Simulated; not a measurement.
# B3F2: what a guessed cell relaxes into, part 2 of 3

Aim: relax a trial structure of B3F2 and see where it ends.

DFT PBE, scalar-relativistic, plane waves, PAW. Earlier steps stand in the parts before.

## Step 4: Coarse relaxation

Contents of input.yaml:

```yaml
crystal:
  lattice:
    - [3.0584169, 0.0, 0.0]
    - [0.0, 3.0584169, 0.0]
    - [0.0, 0.0, 4.50467752]
  atoms:
    - { symbol: B, position: [0.5, 0.0, 0.99346125] }
    - { symbol: B, position: [0.0, 0.5, 0.99346125] }
    - { symbol: B, position: [0.0, 0.0, 0.27213845] }
    - { symbol: F, position: [0.0, 0.0, 0.72112864] }
    - { symbol: F, position: [0.5, 0.5, 0.28981033] }
basis:
  ecutwfc: 420
kpoints:
  mp_grid: { grid: [6, 6, 4] }
hamiltonian:
  xc: pbe
scf:
  occupations: { method: gaussian, width: 0.1 }
  lower_state_search: "off"
output:
  forces: true
  stress: true
  eigenvalues: true
relax:
  adjacent_minimum: "off"
  f_tol: 0.04
  max_steps: 70
  cell: { stress_tol: 0.4 }
```

The run is started by

```sh
dft run input.yaml --threads 1 --pin off --max-ram 2560MiB --backend cpu --events-out ev --progress --plain --runs-dir out
```

Output:

```text
Warning: RAYON_NUM_THREADS=1 ignored (pool sized by the plan → 1); use --threads N
Engine: dft, x86_64-unknown-linux-gnu
Pseudopotentials: kind: paw
Pseudopotential: B, paw, valence charge 3, recommended cutoff 420 eV (normal), B.paw
Pseudopotential: F, paw, valence charge 7, recommended cutoff 420 eV (normal), F.paw
Functional definition: PBE
  parameter kappa = 0.804
  parameter beta = 0.06672455060314922
  exchange = pbe_x(kappa = kappa, mu = beta*pi^2/3)
  correlation = pbe_c(beta = beta)
Crystal: 5 atoms, lattice volume = 42.136 Å³
Basis set: ecut = 420 eV, 815 PW (Γ), exchange–correlation on 48×48×64 points (8 copies of the dense FFT grid, shifted against one another)
Bands: 17, of which v1, the nominal top of the filled ones, is band 12 counted from 1 (11 counted from 0)
Symmetry: 8 space group operations
Space group: P4mm (ITA 99), of the structure as read, at distance tolerance 3.5e-5 Å
k-points: 30 of 144 (time reversal used)
Non-local potential: B, projectors of the file, l = 0: 2, l = 1: 2, l = 2: 1
Non-local potential: F, projectors of the file, l = 0: 2, l = 1: 2, l = 2: 1
PAW form: soft (Blöchl's): semilocal exchange-correlation on the pseudo side does not see the compensation charge
PAW one-centre angular grid: B, 110 points (default); XC on 64 Gauss nodes
PAW one-centre angular grid: F, 110 points (default); XC on 64 Gauss nodes
Initial density: superposition of atomic densities (neutral atoms: chi_scale 0, normalization atom), corrected by the library's trained network
Initial wavefunctions: pseudopotential atomic-orbital guess
Functional: x = pbe(κ = 0.804, μ = 0.2195149727645171), c = pbe(β = 0.06672455060314922)
SCF iter   1: F=—  HF=-2072.519805 eV  |F-HF|=—  |Δ(HF+E_count)|=         —  Δρ=1.87e-2  dr2=1.16e-1  ethr=1.77e-3  ⟨swp⟩=5.1  Hψ=2510  notcnv=0
preconditioner: auto → none  [metal: Δε(μ)=0.002 eV  Ē_g=13.357 eV  σ=0.100 eV  W_gap=0.01  n_scr=6 (ndim 8)  ℏωp=27.4 eV  f_vac=0.000  D(μ)=4.72/eV (n_scr^D=58)  sad-step TF]
SCF iter   2: F=—  HF=-2072.506032 eV  |F-HF|=—  |Δ(HF+E_count)|=   1.38e-2  Δρ=1.00e-2  dr2=4.62e-2  ethr=5.04e-4  ⟨swp⟩=1.2  Hψ=757  notcnv=0
SCF iter   3: F=—  HF=-2072.497573 eV  |F-HF|=—  |Δ(HF+E_count)|=   8.46e-3  Δρ=1.93e-3  dr2=2.39e-3  ethr=2.01e-4  ⟨swp⟩=2.3  Hψ=752  notcnv=0
SCF iter   4: F=—  HF=-2072.497250 eV  |F-HF|=—  |Δ(HF+E_count)|=   3.23e-4  Δρ=7.46e-4  dr2=5.45e-4  ethr=1.04e-5  ⟨swp⟩=2.6  Hψ=756  notcnv=0
SCF iter   5: F=—  HF=-2072.497164 eV  |F-HF|=—  |Δ(HF+E_count)|=   8.66e-5  Δρ=2.64e-4  dr2=5.19e-5  ethr=2.37e-6  ⟨swp⟩=1.2  Hψ=489  notcnv=0
SCF iter   6: F=—  HF=-2072.497154 eV  |F-HF|=—  |Δ(HF+E_count)|=   9.70e-6  Δρ=7.25e-5  dr2=2.71e-6  ethr=2.26e-7  ⟨swp⟩=2.3  Hψ=681  notcnv=0  defer=11
SCF iter   7: F=-2072.497154 eV  HF=-2072.497154 eV  |F-HF|=4.85e-9  |Δ(HF+E_count)|=   2.94e-7  Δρ=9.55e-6  dr2=3.96e-8  ethr=4.35e-10  ⟨swp⟩=6.8  Hψ=2466  notcnv=0
SCF 1 converged in 7 iterations: F = -2072.497154 eV  dr2 = 3.96e-8
relax step   1: F+E_penalty+E_count = -2072.49715375 eV  Δ(F+E_penalty+E_count) = +0.000e0 eV  max|allowed force component| = 7.318e0 eV/Å  Δτ_max = 0.0000 Å  P = +22.096 GPa  Ω = 42.136 Å³  (7 SCF iters, dr2 threshold 1.00e-7 eV, accepted)
[... from here on, the SCF cycles and remarks between the steps are left out ...]
relax step   2: F+E_penalty+E_count = -2075.16168203 eV  Δ(F+E_penalty+E_count) = -2.665e0 eV  max|allowed force component| = 4.845e0 eV/Å  Δτ_max = 0.1950 Å  P = +0.572 GPa  Ω = 42.948 Å³  energy of the carried Pulay correction = -3.001e-3 eV  (6 SCF iters, dr2 threshold 5.00e-7 eV, accepted)
relax step   3: F+E_penalty+E_count = -2077.09428684 eV  Δ(F+E_penalty+E_count) = -1.933e0 eV  max|allowed force component| = 2.544e0 eV/Å  Δτ_max = 0.1918 Å  P = -1.979 GPa  Ω = 41.452 Å³  energy of the carried Pulay correction = +2.577e-3 eV  (6 SCF iters, dr2 threshold 5.00e-7 eV, accepted)
relax step   4: F+E_penalty+E_count = -2077.51351584 eV  Δ(F+E_penalty+E_count) = -4.192e-1 eV  max|allowed force component| = 1.377e0 eV/Å  Δτ_max = 0.1256 Å  P = -3.203 GPa  Ω = 41.517 Å³  energy of the carried Pulay correction = +2.330e-3 eV  (6 SCF iters, dr2 threshold 5.00e-7 eV, accepted)
relax step   5: F+E_penalty+E_count = -2077.69192162 eV  Δ(F+E_penalty+E_count) = -1.784e-1 eV  max|allowed force component| = 1.333e0 eV/Å  Δτ_max = 0.0922 Å  P = -0.986 GPa  Ω = 40.937 Å³  energy of the carried Pulay correction = +4.542e-3 eV  (6 SCF iters, dr2 threshold 5.00e-7 eV, accepted)
relax step   6: F+E_penalty+E_count = -2078.00938655 eV  Δ(F+E_penalty+E_count) = -3.175e-1 eV  max|allowed force component| = 2.113e0 eV/Å  Δτ_max = 0.1326 Å  P = -0.733 GPa  Ω = 40.691 Å³  energy of the carried Pulay correction = +5.490e-3 eV  (6 SCF iters, dr2 threshold 5.00e-7 eV, accepted)
relax step   7: F+E_penalty+E_count = -2078.38568903 eV  Δ(F+E_penalty+E_count) = -3.763e-1 eV  max|allowed force component| = 2.063e0 eV/Å  Δτ_max = 0.1388 Å  P = +0.922 GPa  Ω = 40.557 Å³  energy of the carried Pulay correction = +6.009e-3 eV  (6 SCF iters, dr2 threshold 5.00e-7 eV, accepted)
relax step   8: F+E_penalty+E_count = -2078.33405272 eV  Δ(F+E_penalty+E_count) = +5.164e-2 eV  max|allowed force component| = 3.373e0 eV/Å  Δτ_max = 0.1947 Å  P = +12.163 GPa  Ω = 40.416 Å³  energy of the carried Pulay correction = +6.556e-3 eV  (6 SCF iters, dr2 threshold 5.00e-7 eV, rejected (line search))
relax step   9: F+E_penalty+E_count = -2078.60091532 eV  Δ(F+E_penalty+E_count) = -2.152e-1 eV  max|allowed force component| = 7.650e-1 eV/Å  Δτ_max = 0.0974 Å  P = +1.463 GPa  Ω = 40.834 Å³  energy of the carried Pulay correction = +4.939e-3 eV  (7 SCF iters, accepted)
relax step  10: F+E_penalty+E_count = -2078.68736930 eV  Δ(F+E_penalty+E_count) = -8.645e-2 eV  max|allowed force component| = 1.287e0 eV/Å  Δτ_max = 0.0976 Å  P = +2.813 GPa  Ω = 41.048 Å³  energy of the carried Pulay correction = +4.118e-3 eV  (6 SCF iters, dr2 threshold 5.00e-7 eV, accepted)
relax step  11: F+E_penalty+E_count = -2078.86179711 eV  Δ(F+E_penalty+E_count) = -1.744e-1 eV  max|allowed force component| = 2.537e0 eV/Å  Δτ_max = 0.1466 Å  P = +0.448 GPa  Ω = 41.660 Å³  energy of the carried Pulay correction = +1.788e-3 eV  (6 SCF iters, dr2 threshold 5.00e-7 eV, accepted)
relax step  12: F+E_penalty+E_count = -2079.12605870 eV  Δ(F+E_penalty+E_count) = -2.643e-1 eV  max|allowed force component| = 4.499e0 eV/Å  Δτ_max = 0.2000 Å  P = +1.696 GPa  Ω = 41.633 Å³  energy of the carried Pulay correction = +1.891e-3 eV  (6 SCF iters, dr2 threshold 5.00e-7 eV, accepted)
relax step  13: F+E_penalty+E_count = -2079.75987586 eV  Δ(F+E_penalty+E_count) = -6.338e-1 eV  max|allowed force component| = 1.406e0 eV/Å  Δτ_max = 0.1952 Å  P = -3.661 GPa  Ω = 42.227 Å³  energy of the carried Pulay correction = -3.380e-4 eV  (6 SCF iters, dr2 threshold 5.00e-7 eV, accepted)
relax step  14: F+E_penalty+E_count = -2080.38053262 eV  Δ(F+E_penalty+E_count) = -6.207e-1 eV  max|allowed force component| = 5.711e-1 eV/Å  Δτ_max = 0.1991 Å  P = +0.166 GPa  Ω = 42.060 Å³  energy of the carried Pulay correction = +2.850e-4 eV  (6 SCF iters, dr2 threshold 5.00e-7 eV, accepted)
relax step  15: F+E_penalty+E_count = -2080.73234374 eV  Δ(F+E_penalty+E_count) = -3.518e-1 eV  max|allowed force component| = 5.169e-1 eV/Å  Δτ_max = 0.0928 Å  P = +2.112 GPa  Ω = 42.492 Å³  energy of the carried Pulay correction = -1.324e-3 eV  (6 SCF iters, dr2 threshold 5.00e-7 eV, accepted)
relax step  16: F+E_penalty+E_count = -2080.97130963 eV  Δ(F+E_penalty+E_count) = -2.390e-1 eV  max|allowed force component| = 3.588e-1 eV/Å  Δτ_max = 0.0885 Å  P = +3.314 GPa  Ω = 43.373 Å³  energy of the carried Pulay correction = -4.551e-3 eV  (7 SCF iters, dr2 threshold 5.00e-7 eV, accepted)
relax step  17: F+E_penalty+E_count = -2081.12305113 eV  Δ(F+E_penalty+E_count) = -1.517e-1 eV  max|allowed force component| = 5.813e-1 eV/Å  Δτ_max = 0.0518 Å  P = +1.718 GPa  Ω = 44.108 Å³  energy of the carried Pulay correction = -7.195e-3 eV  (6 SCF iters, dr2 threshold 5.00e-7 eV, accepted)
relax step  18: F+E_penalty+E_count = -2081.23872753 eV  Δ(F+E_penalty+E_count) = -1.157e-1 eV  max|allowed force component| = 2.914e-1 eV/Å  Δτ_max = 0.0484 Å  P = +1.070 GPa  Ω = 44.417 Å³  energy of the carried Pulay correction = -8.291e-3 eV  (6 SCF iters, dr2 threshold 5.00e-7 eV, accepted)
relax step  19: F+E_penalty+E_count = -2081.24619917 eV  Δ(F+E_penalty+E_count) = -7.472e-3 eV  max|allowed force component| = 5.898e-1 eV/Å  Δτ_max = 0.0564 Å  P = +0.090 GPa  Ω = 45.499 Å³  energy of the carried Pulay correction = -1.208e-2 eV  (6 SCF iters, dr2 threshold 5.00e-7 eV, accepted)
relax step  20: F+E_penalty+E_count = -2081.25309905 eV  Δ(F+E_penalty+E_count) = -6.900e-3 eV  max|allowed force component| = 3.285e-2 eV/Å  Δτ_max = 0.0177 Å  P = -0.353 GPa  Ω = 45.336 Å³  energy of the carried Pulay correction = -1.151e-2 eV  (5 SCF iters, dr2 threshold 5.00e-7 eV, accepted)
relax step  21: F+E_penalty+E_count = -2081.25374255 eV  Δ(F+E_penalty+E_count) = -6.435e-4 eV  max|allowed force component| = 3.048e-2 eV/Å  Δτ_max = 0.0007 Å  P = +0.410 GPa  Ω = 45.139 Å³  energy of the carried Pulay correction = -1.083e-2 eV  (5 SCF iters, dr2 threshold 4.56e-7 eV, rejected (line search))
relax step  22: F+E_penalty+E_count = -2081.25353146 eV  Δ(F+E_penalty+E_count) = -4.324e-4 eV  max|allowed force component| = 4.704e-4 eV/Å  Δτ_max = 0.0006 Å  P = -0.002 GPa  Ω = 45.243 Å³  energy of the carried Pulay correction = -1.119e-2 eV  (6 SCF iters, accepted)
relax step  23: F+E_penalty+E_count = -2081.36710933 eV  Δ(F+E_penalty+E_count) = -1.136e-1 eV  max|allowed force component| = 8.412e-2 eV/Å  Δτ_max = 0.0000 Å  P = +3.001 GPa  Ω = 45.243 Å³  stress off target by 7.36e0 GPa  SCF on the basis re-selected at this cell (its energy is not comparable with the rows above)  (7 SCF iters)
relax step  24: F+E_penalty+E_count = -2081.40328994 eV  Δ(F+E_penalty+E_count) = -3.618e-2 eV  max|allowed force component| = 9.307e-2 eV/Å  Δτ_max = 0.0248 Å  P = +1.800 GPa  Ω = 46.060 Å³  energy of the carried Pulay correction = -3.135e-3 eV  (6 SCF iters, dr2 threshold 5.00e-7 eV, accepted)
relax step  25: F+E_penalty+E_count = -2081.43767612 eV  Δ(F+E_penalty+E_count) = -3.439e-2 eV  max|allowed force component| = 1.519e-1 eV/Å  Δτ_max = 0.0422 Å  P = +1.095 GPa  Ω = 47.236 Å³  energy of the carried Pulay correction = -8.651e-3 eV  (7 SCF iters, dr2 threshold 5.00e-7 eV, accepted)
relax step  26: F+E_penalty+E_count = -2081.44953746 eV  Δ(F+E_penalty+E_count) = -1.186e-2 eV  max|allowed force component| = 8.772e-2 eV/Å  Δτ_max = 0.0568 Å  P = +0.637 GPa  Ω = 48.807 Å³  energy of the carried Pulay correction = -1.822e-2 eV  (7 SCF iters, dr2 threshold 5.00e-7 eV, accepted)
relax step  27: F+E_penalty+E_count = -2081.44791749 eV  Δ(F+E_penalty+E_count) = +1.620e-3 eV  max|allowed force component| = 3.742e-2 eV/Å  Δτ_max = 0.0027 Å  P = -0.000 GPa  Ω = 49.082 Å³  energy of the carried Pulay correction = -2.033e-2 eV  (6 SCF iters, dr2 threshold 5.00e-7 eV, accepted)
relax step  28: F+E_penalty+E_count = -2081.48822218 eV  Δ(F+E_penalty+E_count) = -4.030e-2 eV  max|allowed force component| = 2.132e-2 eV/Å  Δτ_max = 0.0000 Å  P = +0.584 GPa  Ω = 49.082 Å³  stress off target by 1.89e0 GPa  SCF on the basis re-selected at this cell (its energy is not comparable with the rows above)  (7 SCF iters)
relax step  29: F+E_penalty+E_count = -2081.49570458 eV  Δ(F+E_penalty+E_count) = -7.482e-3 eV  max|allowed force component| = 4.728e-2 eV/Å  Δτ_max = 0.0368 Å  P = +0.472 GPa  Ω = 50.251 Å³  energy of the carried Pulay correction = -4.393e-3 eV  (7 SCF iters, dr2 threshold 5.00e-7 eV, accepted)
relax step  30: F+E_penalty+E_count = -2081.48567045 eV  Δ(F+E_penalty+E_count) = +1.003e-2 eV  max|allowed force component| = 4.868e-1 eV/Å  Δτ_max = 0.0356 Å  P = -1.489 GPa  Ω = 51.899 Å³  energy of the carried Pulay correction = -1.256e-2 eV  (7 SCF iters, dr2 threshold 5.00e-7 eV, rejected (line search))
relax step  31: F+E_penalty+E_count = -2081.49592782 eV  Δ(F+E_penalty+E_count) = -2.232e-4 eV  max|allowed force component| = 1.158e-2 eV/Å  Δτ_max = 0.0186 Å  P = +0.115 GPa  Ω = 50.956 Å³  energy of the carried Pulay correction = -7.543e-3 eV  (9 SCF iters, accepted)
relax step  32: F+E_penalty+E_count = -2081.49406124 eV  Δ(F+E_penalty+E_count) = +1.867e-3 eV  max|allowed force component| = 3.097e-2 eV/Å  Δτ_max = 0.0153 Å  P = +0.055 GPa  Ω = 51.484 Å³  energy of the carried Pulay correction = -1.017e-2 eV  (8 SCF iters, accepted)
relax step  33: F+E_penalty+E_count = -2081.50832186 eV  Δ(F+E_penalty+E_count) = -1.426e-2 eV  max|allowed force component| = 2.789e-2 eV/Å  Δτ_max = 0.0000 Å  P = +0.220 GPa  Ω = 51.484 Å³  stress off target by 7.33e-1 GPa  SCF on the basis re-selected at this cell (its energy is not comparable with the rows above)  (7 SCF iters)
relax step  34: F+E_penalty+E_count = -2081.50786279 eV  Δ(F+E_penalty+E_count) = +4.591e-4 eV  max|allowed force component| = 3.244e-2 eV/Å  Δτ_max = 0.0232 Å  P = +0.158 GPa  Ω = 52.319 Å³  energy of the carried Pulay correction = -3.008e-3 eV  (7 SCF iters, dr2 threshold 5.00e-7 eV, accepted)
relax step  35: F+E_penalty+E_count = -2081.50604032 eV  Δ(F+E_penalty+E_count) = +1.822e-3 eV  max|allowed force component| = 1.782e-2 eV/Å  Δτ_max = 0.0144 Å  P = +0.041 GPa  Ω = 52.891 Å³  energy of the carried Pulay correction = -5.357e-3 eV  (8 SCF iters, accepted)
relax step  36: F+E_penalty+E_count = -2081.51246489 eV  Δ(F+E_penalty+E_count) = -6.425e-3 eV  max|allowed force component| = 1.681e-2 eV/Å  Δτ_max = 0.0000 Å  P = +0.095 GPa  Ω = 52.891 Å³  stress off target by 3.16e-1 GPa  SCF on the basis re-selected at this cell (its energy is not comparable with the rows above)  (6 SCF iters)
basis re-selected at this cell: Δ(F+E_penalty+E_count) = -6.425e-3 eV, ΔP = +0.054 GPa vs the last step (what re-selecting the basis moved, of the pressure what is left beyond the Pulay correction that the steps carried, after the strain that the cell walked since its last selection, with what the two solves' SCF thresholds leave and, on support functions, any second-order correction that the steps lacked; it is no measure of the basis error at this ecutwfc). This SCF's stress stands 3.16e-1 GPa from its target on what of the cell is left free (relax.cell.stress_tol is 4.00e-1 GPa) and its largest allowed force component is 1.68e-2 eV/Å (relax.f_tol is 4.00e-2 eV/Å): within both
SCF converged after 6 iterations
Free energy (F): -2081.512465 eV
Harris-Foulkes:  -2081.512465 eV  (|F-HF|=1.49e-8)
Internal energy: -2081.512217 eV  (E = F + TS)
E sigma→0 (E₀):  -2081.512341 eV
Entropy (-TS):   -0.000247 eV (-0.049 meV/atom)
Fermi energy:    3.968742 eV
--- Per-component energies (eV) ---
  E_band       = -126.023805
  E_kinetic    = 553.206198
  E_local      = -1511.779781  (includes V_loc(G=0)·N_el)
  E_nonlocal   = 181.512043
  E_hartree    = 552.525885
  E_xc         = -253.080472
  E_vxc        = -315.135026  (∫ρ·V_xc dr)
  E_paw        = -635.720316  (= ΣΔE_a)
  E_vpaw       = -138.883084  (= ΣTr[D̂ρ^β])
  E_aug_tail   = 0.004071  (compensation charges beyond the density's cutoff)
  E_ewald      = -968.179845
  E_smearing   = -0.000247  (= −TS)
  E_closure    = 0.000000  (closes the sum)
  Σ components = -2081.512465   (vs F -2081.512465, Δ=0.00e0)
--- Forces (eV/Å), atoms counted from 1 ---
  atom   1  B     -0.00000000     0.00000000     0.00185923
  atom   2  B      0.00000000    -0.00000000     0.00185923
  atom   3  B     -0.00000000    -0.00000000    -0.01680707
  atom   4  F      0.00000000     0.00000000     0.01335809
  atom   5  F     -0.00000000     0.00000000    -0.00025897
  max |Σ_I F_I| component: 1.05e-5 eV/Å
--- Stress (GPa, compression-positive) ---
       -0.015191       0.000000       0.000000
        0.000000      -0.015191      -0.000000
        0.000000      -0.000000       0.316201
  P = ⅓ Tr σ = 0.0953 GPa (0.953 kbar)
--- Band table (eV; the first three rows and the last of 30) ---
  k-point 0: bands = ["-20.8535", "-20.5438", "-10.0922", "-3.7531", "-2.2342", "-2.2342", "-2.1228", "-0.6825", "-0.6825", "1.4023", "1.4023", "2.7381", "7.2106", "9.2521", "9.2649", "11.3282", "11.9916"]
  k-point 1: bands = ["-20.8485", "-20.5494", "-10.0835", "-3.8828", "-2.2249", "-2.2249", "-1.9180", "-0.7059", "-0.7059", "1.4203", "1.4203", "2.5628", "7.2122", "9.2483", "9.6286", "11.4405", "11.9825"]
  k-point 2: bands = ["-20.8434", "-20.5552", "-10.0749", "-3.9929", "-2.2158", "-2.2158", "-1.7256", "-0.7295", "-0.7295", "1.4379", "1.4379", "2.3858", "7.2139", "9.2444", "10.0445", "11.8010", "11.9731"]
  k-point 29: bands = ["-20.3779", "-20.2304", "-6.2731", "-4.5380", "-4.5380", "-3.8211", "-2.8739", "-2.7066", "-2.7066", "0.2043", "0.2043", "1.6819", "6.6540", "6.6540", "10.4767", "13.8706", "16.0076"]
--- Relaxed structure (32 steps of the walk, 29 accepted, 4 SCFs on fresh bases) ---
  F+E_penalty+E_count = -2081.51246489 eV   max|allowed force component| = 1.681e-2 eV/Å   (the final SCF, on the basis selected at the relaxed cell)
  cell:  # Å, volume = 52.8910 Å³
    - [2.9044655793919762, 8.657992058053794e-33, 2.2001132591317982e-16]
    - [9.991008095096442e-33, 2.9044655793919762, 5.789494948977196e-32]
    - [3.240500253534745e-16, 8.527224574521258e-32, 6.269732878941282]
  atoms:
    - { symbol: B, position: [0.5, 3.6019678291389846e-33, 1.0010579315666388] }
    - { symbol: B, position: [2.173898296360539e-18, 0.5, 1.0010579315666388] }
    - { symbol: B, position: [-3.8709701351312466e-17, -3.230436182427099e-33, 0.136867506001409] }
    - { symbol: F, position: [-1.0465942625466514e-16, -1.317992773844038e-32, 0.3553965652590137] }
    - { symbol: F, position: [0.5, 0.5, 0.7756199856062994] }
```

It took 59 s on 1 thread of Intel Xeon Platinum 8488C (Sapphire Rapids), shared host; peak memory 0.4 GiB.

The steps of the relaxation:

```
step  E - E(step 1) (eV/cell)  largest force component (eV/Å)  pressure (GPa)  volume (Å³)
   1                   0.0000                          7.3183           22.10        42.14
   2                  -2.6645                          4.8448            0.57        42.95
   3                  -4.5971                          2.5440           -1.98        41.45
   4                  -5.0164                          1.3773           -3.20        41.52
   5                  -5.1948                          1.3330           -0.99        40.94
   6                  -5.5122                          2.1135           -0.73        40.69
   7                  -5.8885                          2.0633            0.92        40.56
   8                  -5.8369                          3.3726           12.16        40.42
   9                  -6.1038                          0.7651            1.46        40.83
  10                  -6.1902                          1.2867            2.81        41.05
  11                  -6.3646                          2.5373            0.45        41.66
  12                  -6.6289                          4.4994            1.70        41.63
  13                  -7.2627                          1.4060           -3.66        42.23
  14                  -7.8834                          0.5711            0.17        42.06
  15                  -8.2352                          0.5169            2.11        42.49
  16                  -8.4742                          0.3588            3.31        43.37
  17                  -8.6259                          0.5813            1.72        44.11
  18                  -8.7416                          0.2914            1.07        44.42
  19                  -8.7490                          0.5898            0.09        45.50
  20                  -8.7559                          0.0328           -0.35        45.34
  21                  -8.7566                          0.0305            0.41        45.14
  22                  -8.7564                          0.0005            0.00        45.24
  23                  -8.8700                          0.0841            3.00        45.24
  24                  -8.9061                          0.0931            1.80        46.06
  25                  -8.9405                          0.1519            1.10        47.24
  26                  -8.9524                          0.0877            0.64        48.81
  27                  -8.9508                          0.0374            0.00        49.08
  28                  -8.9911                          0.0213            0.58        49.08
  29                  -8.9986                          0.0473            0.47        50.25
  30                  -8.9885                          0.4868           -1.49        51.90
  31                  -8.9988                          0.0116            0.12        50.96
  32                  -8.9969                          0.0310            0.06        51.48
  33                  -9.0112                          0.0279            0.22        51.48
  34                  -9.0107                          0.0324            0.16        52.32
  35                  -9.0089                          0.0178            0.04        52.89
  36                  -9.0153                          0.0168            0.10        52.89
```

Step 1 is the start. Steps 23, 28, 33, 36 each repeat the geometry before them on a plane-wave basis chosen anew, so the energy can jump there without any move. Steps 8, 21, 30 were tried and not accepted. The walk judges its steps with a correction for the finite basis (Pulay term) that this column leaves out, so accepted steps can climb here and lower ones be refused.

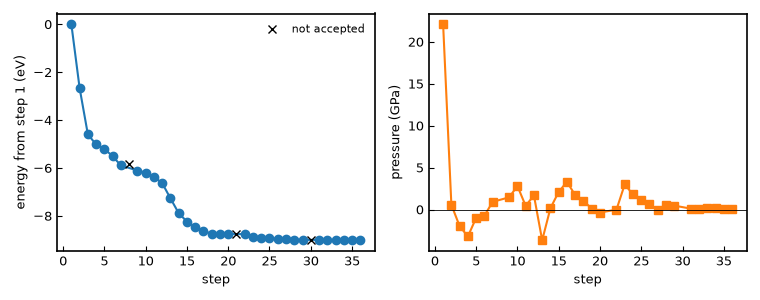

Energy and pressure along the relaxation.

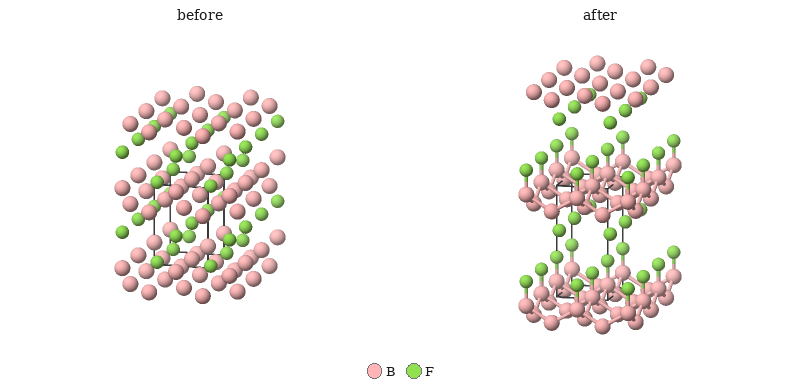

Before and after, at one scale.

|  | before | after | change |
| --- | --- | --- | --- |
| a (Å) | 3.058 | 2.904 | -5.0 % |
| b (Å) | 3.058 | 2.904 | -5.0 % |
| c (Å) | 4.505 | 6.270 | +39.2 % |
| volume (Å³/atom) | 8.43 | 10.58 | +25.5 % |
| shortest distance (Å) | 1.960 | 1.370 | -30.1 % |
| space group (0.01 Å) | P4mm | P4mm | same |

The end holds layers, chains or molecules that no bond joins, and this functional has no dispersion term, so the space between them comes out too large.

The run keeps the 8 symmetry operations of the start, so it could not have lowered the symmetry.

(Part 2 of 3 ends here.)
